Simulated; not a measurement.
## Sb (R-3m, 2 atoms in the cell): zone-centre modes under pressure

Wanted: Grüneisen parameters and pressure coefficients of the modes of Sb (R-3m, 2 atoms in the cell).

Program: an electronic-structure code. Level of theory: DFT PBEsol, scalar-relativistic, plane waves, PAW; PAW set soft_1. Results are calculated unless marked as measured.

The experiments to compare with:

“Effect of pressure on the Raman modes of antimony” (2006, arxiv:cond-mat/0608676) quotes from earlier work for Sb, A7 (Sb-I) (quoted from earlier work, 4 K): lattice constant a (a, hexagonal cell) 4.3007 Å.

“Two-dimensional antimonene single crystals grown by van der Waals epitaxy” (2016, pmc:5116078) reports for Sb, rhombohedral beta-phase (grey arsenic type), by Raman spectroscopy, 532 nm excitation, Lorentz fit (bulk-thickness antimony): Raman mode (Eg, in-plane) 110.7 cm⁻¹; Raman mode (A1g, out-of-plane) 149.2 cm⁻¹.

Most raw output is cut from this account.

**1. Set-up**

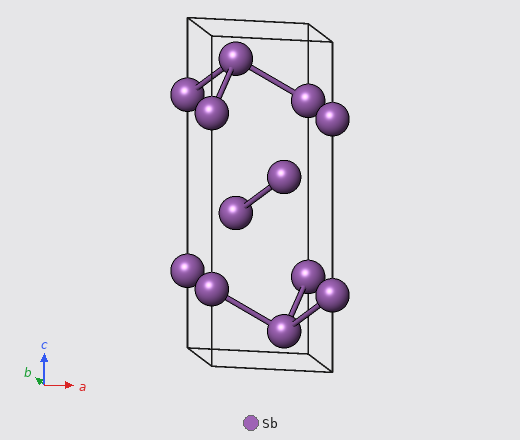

The cell as given, slightly off an axis (antimony purple). This picture shows the conventional cell, with its axes. Bonds to atoms that aren't drawn are left out. Some periodic images of atoms are drawn too.

**2. Bringing the structure to rest**

The cell and atoms are relaxed, since residual forces and stress would shift the frequencies.

input.yaml reads:

```yaml
crystal:
  lattice:
    - [2.1542, 1.2437279499, 3.758]
    - [-2.1542, 1.2437279499, 3.758]
    - [0.0, -2.4874558998, 3.758]
  atoms:
    - { symbol: Sb, position: [0.23349, 0.23349, 0.23349] }
    - { symbol: Sb, position: [0.76651, 0.76651, 0.76651] }
kpoints:
  mp_grid: { grid: [12, 12, 12] }
hamiltonian:
  xc: pbesol
  pseudopotentials: { kind: paw, paw: { folder: soft_1 }, xc_functional: pbe }
scf:
  occupations: { method: gaussian, width: 0.1 }
output:
  forces: true
  stress: true
  eigenvalues: true
  write_density: true
  write_potential: true
  elf: true
  volumetric_format: npy
relax:
  adjacent_minimum: "off"
  f_tol: 0.005
  max_steps: 80
  cell: { stress_tol: 0.05 }
```

Launch:

```console
$ dft run input.yaml --threads 4 --pin off --max-ram 10240MiB --backend cpu --events-out ev --progress --plain --runs-dir out
```

The job ended after 11 s (4 threads of Intel Xeon at 2.60GHz (Ice Lake), shared host; peak memory 0.57 GiB).

Relaxation path:

```
step  energy less that of the first step (eV)  largest force component (eV/Å)  pressure (GPa)  volume (Å³)
   1                                   0.0000                          0.1395            0.05        60.41
   2                                  -0.0031                          0.0603           -0.39        60.15
   3                                  -0.0046                          0.0123           -0.07        59.76
   4                                  -0.0048                          0.0008            0.00        59.65
  5*                                  -0.0047                          0.0009            0.00        59.65
```

Relaxation steps marked * repeat the geometry before them on a plane-wave basis chosen anew for their cell, so energy and pressure can jump there.

Forces are held to the 12 operations that the run works with; a distortion that breaks them can't arise in this run.

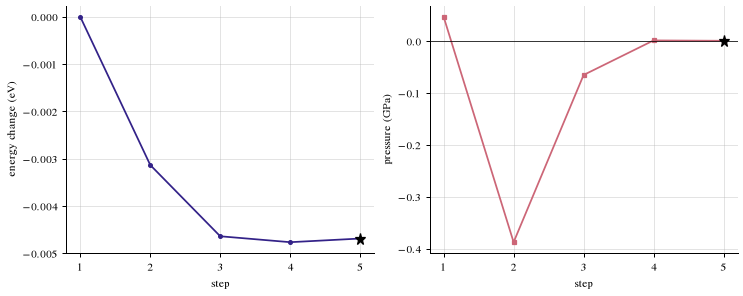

Energy and pressure along the relaxation. Stars mark steps on a basis chosen anew.

```
conventional cell, symmetrised  before   after  change
                         a (Å)   4.308   4.322  +0.3 %
                         b (Å)   4.308   4.322  +0.3 %
                         c (Å)  11.274  11.061  -1.9 %
              volume (Å³/atom)   30.21   29.83  -1.3 %
```

The atoms that moved most (Å, as changes of fractional coordinates times the final cell):

```
atom     dx     dy      dz  length
 Sb1  0.000  0.000   0.024   0.024
 Sb2  0.000  0.000  -0.024   0.024
```

The relaxed structure:

```
Sb
1.0
     2.16115    1.24774    3.68695
    -2.16115    1.24774    3.68695
     0.00000   -2.49548    3.68695
Sb
2
Cartesian
  0.0000 0.0000 2.6069
  0.0000 0.0000 8.4539
```

Numbers from this step:

```yaml
pressure: 8.21e-4 GPa
volume_per_atom: 29.83 Å³
gap_on_the_k_mesh: 0 eV
```

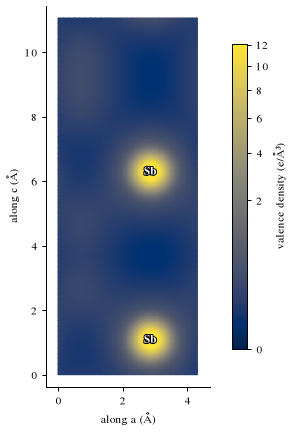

Valence density in the ac plane of the conventional cell at fractional y = 0.333, with atoms of Sb within 0.2 Å of it. It is the smooth field of the valence electrons, not physical close to the nuclei. The colour scale is stretched toward low values.

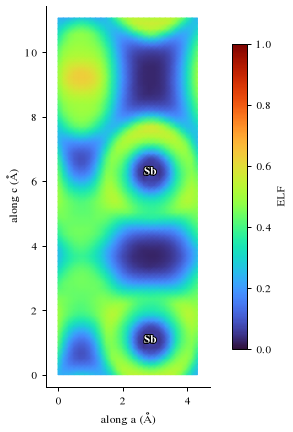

ELF in the ac plane of the conventional cell at fractional y = 0.333, with atoms of Sb within 0.2 Å of it. It is the smooth field of the valence electrons, not physical close to the nuclei.

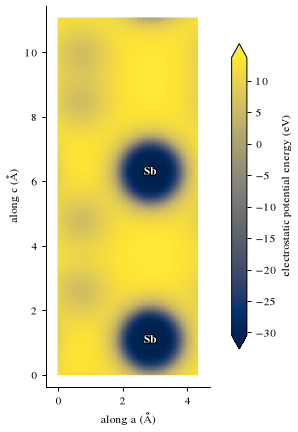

Electrostatic potential energy in the ac plane of the conventional cell at fractional y = 0.333, with atoms of Sb within 0.2 Å of it. With pseudopotentials it is smooth inside the atoms' cores, unlike the true potential.

In this step the volume went from 30.21 to 29.83 Å³/atom.

**3. Tight relaxation**

Phonons need small forces and stress, so the relaxation is finished with tight tolerances on 12×12×12 k points.

input.yaml, the sections that differ from step 2:

```yaml
crystal:
  lattice:
    - [2.1611505782, 1.2477408681, 3.6869481492]
    - [-2.1611505782, 1.2477408681, 3.6869481492]
    - [0.0, -2.4954817362, 3.6869481492]
  atoms:
    - { symbol: Sb, position: [0.2356897749, 0.2356897749, 0.2356897749] }
    - { symbol: Sb, position: [0.7643102251, 0.7643102251, 0.7643102251] }
scf:
  occupations: { method: methfessel_paxton, width: 0.2 }
relax:
  adjacent_minimum: "off"
  f_tol: 0.001
  max_steps: 60
  cell: { stress_tol: 0.01 }
# kpoints, hamiltonian, output: as in step 2
```

Elapsed: 8.8 s, on 4 threads; peak memory 0.57 GiB.

Little changed from the start: no atom moved by 0.005 Å and no cell edge by 0.1 %.

Numbers from this step:

| Property | Result |
| --- | --- |
| pressure | -9.88e-4 GPa |
| volume per atom | 29.84 Å³ |

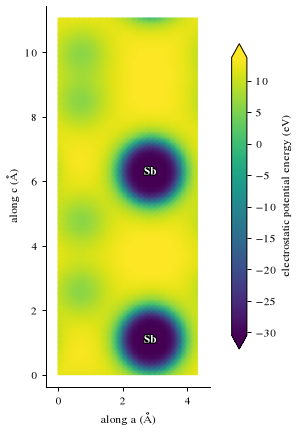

Electrostatic potential energy in the ac plane of the conventional cell at fractional y = 0.333, with atoms of Sb within 0.2 Å of it. With pseudopotentials it is smooth inside the atoms' cores, unlike the true potential.

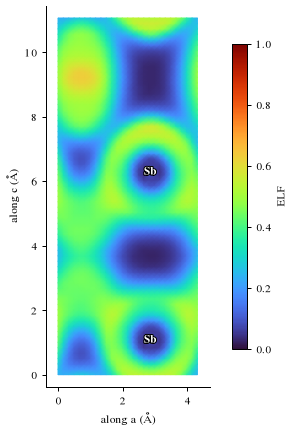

ELF in the ac plane of the conventional cell at fractional y = 0.333, with atoms of Sb within 0.2 Å of it. It is the smooth field of the valence electrons, not physical close to the nuclei.

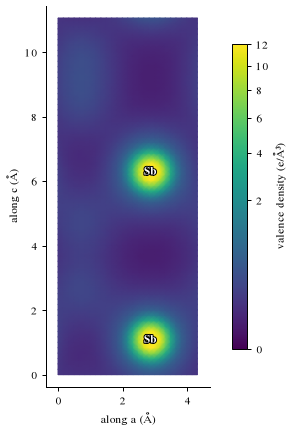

Valence density in the ac plane of the conventional cell at fractional y = 0.333, with atoms of Sb within 0.2 Å of it. It is the smooth field of the valence electrons, not physical close to the nuclei. The colour scale is stretched toward low values.

The largest force component left is 0.34 meV/Å and the pressure is -0.001 GPa, within the tolerances set. The cell now holds 29.84 Å³/atom.

**4. Modes at rest**

The force constants come from the linear response of the density to a displacement.

The modes at rest are the reference of the series.

input.yaml, the sections that differ from step 3:

```yaml
crystal:
  lattice:
    - [2.1615156149, 1.2479516221, 3.687426987]
    - [-2.1615156149, 1.2479516221, 3.687426987]
    - [0.0, -2.4959032443, 3.687426987]
  atoms:
    - { symbol: Sb, position: [0.2356195216, 0.2356195216, 0.2356195216] }
    - { symbol: Sb, position: [0.7643804784, 0.7643804784, 0.7643804784] }
output:
  eigenvalues: true
phonons:
  method: dfpt
# kpoints, hamiltonian, scf: as in step 3
# relax: removed
```

Wall time 27 s (4 threads); peak memory 1.7 GiB.

Numbers from this step:

| Property | Result |
| --- | --- |
| sum-rule residual before enforcement | 2.71e-5 eV/Å² |
| point group | -3m |
| highest optical mode at the zone centre (no LO-TO term) | 141.9 cm⁻¹ |
| lowest optical zone-centre mode | 92.72 cm⁻¹ |

Patterns of degenerate modes are one choice out of their space. Modes at Γ:

```
mode  frequency (cm⁻¹)  symmetry
   1               0.0  acoustic
   2               0.0  acoustic
   3               0.0  acoustic
   4              92.7        Eg
   5              92.7        Eg
   6             141.9       A1g
```

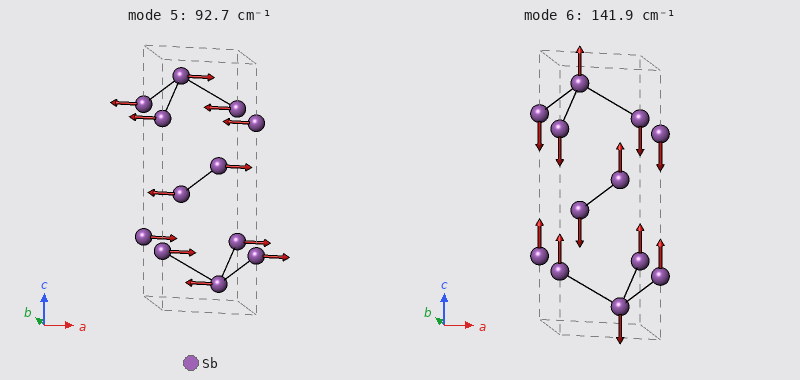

Displacement patterns of modes 5 and 6 at Γ; arrows are exaggerated. Bonds to atoms that aren't drawn are left out. Some periodic images of atoms are drawn too.

Before it was imposed, the acoustic sum rule was missed by 2.7e-5 eV/Å². Small misses are needed for a sound result but don't prove that mesh and cutoff are converged. The lowest optical mode is real, 92.7 cm⁻¹.

**5. Relaxation of a member: 1.06 times the volume at rest**

The cell is set to 1.06 times the volume at rest, and shape and atoms relax at that volume.

input.yaml, the sections that differ from step 4:

```yaml
crystal:
  lattice:
    - [2.1912279831, 1.2651060659, 3.8033905113]
    - [-2.1912279831, 1.2651060659, 3.8033905113]
    - [0.0, -2.5302121318, 3.8033905114]
  atoms:
    - { symbol: Sb, position: [0.2335931027, 0.2335931027, 0.2335931027] }
    - { symbol: Sb, position: [0.7664068973, 0.7664068973, 0.7664068973] }
output:
  forces: true
  stress: true
  eigenvalues: true
relax:
  adjacent_minimum: "off"
  f_tol: 0.001
  max_steps: 60
  cell: { stress_tol: 0.01, fix: [volume] }
# kpoints, hamiltonian, scf: as in step 4
# phonons: removed
```

It took 15 s on 4 threads; peak memory 0.56 GiB; 57 s of CPU time.

Step by step:

```
step  energy less that of the first step (eV)  largest force component (eV/Å)  pressure (GPa)  volume (Å³)
   1                                   0.0000                          0.0864           -2.42        63.26
   2                                  -0.0008                          0.0474           -2.05        63.26
   3                                  -0.0012                          0.0016           -2.11        63.26
   4                                  -0.0012                          0.0157           -2.00        63.26
   5                                  -0.0013                          0.0001           -2.08        63.26
  6*                                  -0.0013                          0.0001           -2.08        63.26
```

Relaxation steps marked * repeat the geometry before them on a plane-wave basis chosen anew for their cell, so energy and pressure can jump there. Relaxation step 4 was tried and not accepted.

The run keeps the 12 symmetry operations that it works with, so distortions that break them were not tested.

```
conventional cell, symmetrised  before   after  change
                         a (Å)   4.382   4.368  -0.3 %
                         b (Å)   4.382   4.368  -0.3 %
                         c (Å)  11.410  11.484  +0.6 %
              volume (Å³/atom)   31.63   31.63  -0.0 %
```

The atoms that moved most (Å, as changes of fractional coordinates times the final cell):

```
atom     dx     dy      dz  length
 Sb1  0.000  0.000  -0.011   0.011
 Sb2  0.000  0.000   0.011   0.011
```

The relaxed structure:

```cif
data_structure
_symmetry_space_group_name_H-M 'P 1'
_symmetry_Int_Tables_number 1
_cell_length_a 4.5841
_cell_length_b 4.5841
_cell_length_c 4.5841
_cell_angle_alpha 56.911
_cell_angle_beta 56.911
_cell_angle_gamma 56.911
_cell_volume 63.26
loop_
_atom_site_label
_atom_site_type_symbol
_atom_site_fract_x
_atom_site_fract_y
_atom_site_fract_z
_atom_site_occupancy
Sb1 Sb 0.23260 0.23260 0.23260 1
Sb2 Sb 0.76740 0.76740 0.76740 1
```

Numbers from this step:

* pressure: -2.078 GPa
* volume per atom: 31.63 Å³

The largest force component left is 0.12 meV/Å, at a pressure of -2.08 GPa.

**6. Zone-centre modes of the member: 1.06 times the volume at rest**

The zone-centre modes follow for 1.06 times the volume at rest.

input.yaml, the sections that differ from step 5:

```yaml
crystal:
  lattice:
    - [2.1842097596, 1.2610540927, 3.8278716118]
    - [-2.1842097596, 1.2610540927, 3.8278716118]
    - [0.0, -2.5221081853, 3.8278716119]
  atoms:
    - { symbol: Sb, position: [0.2326006214, 0.2326006214, 0.2326006214] }
    - { symbol: Sb, position: [0.7673993786, 0.7673993786, 0.7673993786] }
output:
  eigenvalues: true
phonons:
  method: dfpt
# kpoints, hamiltonian, scf: as in step 5
# relax: removed
```

Run time: 28 s. Hardware: 4 threads; peak memory 1.8 GiB.

This step gave:

* sum-rule residual before enforcement: 1.62e-5 eV/Å²
* highest optical mode at the zone centre (no LO-TO term): 147.8 cm⁻¹
* lowest optical zone-centre mode: 106.5 cm⁻¹

Patterns of degenerate modes are one choice out of their space. Modes at Γ:

```
mode  frequency (cm⁻¹)  symmetry
   1               0.0  acoustic
   2               0.0  acoustic
   3               0.0  acoustic
   4             106.5        Eg
   5             106.5        Eg
   6             147.8       A1g
```

The lowest optical mode is real, 106 cm⁻¹, and the highest lies at 147.8 cm⁻¹.

For the highest optical mode at the zone centre (no LO-TO term), step 4 gave 142 cm⁻¹; this run, with volume ratio 1.06, gives 148 cm⁻¹ (+4 %).

**7. Relaxation of a member: 0.9 times the volume at rest**

The cell is set to 0.9 times the volume at rest, and shape and atoms relax at that volume.

input.yaml, the sections that differ from step 6:

```yaml
crystal:
  lattice:
    - [2.1048564729, 1.2152394512, 3.4997556169]
    - [-2.1048564729, 1.2152394512, 3.4997556169]
    - [0.0, -2.4304789024, 3.4997556169]
  atoms:
    - { symbol: Sb, position: [0.2400089523, 0.2400089523, 0.2400089523] }
    - { symbol: Sb, position: [0.7599910477, 0.7599910477, 0.7599910477] }
output:
  forces: true
  stress: true
  eigenvalues: true
relax:
  adjacent_minimum: "off"
  f_tol: 0.001
  max_steps: 60
  cell: { stress_tol: 0.01, fix: [volume] }
# kpoints, hamiltonian, scf: as in step 6
# phonons: removed
```

Wall time 10 s (4 threads); peak memory 0.54 GiB.

(Part 1 of 2 ends here.)

[Logs are printed without paths, hosts, clocks, repeated set-up lines and the standing remarks that a program may print on its own settings, such as how far it seeks lower states.]

[Hosts, paths, dates, database ids (printed as entryN), source tags and the programs' standing remarks are cut or masked in the printed files.]
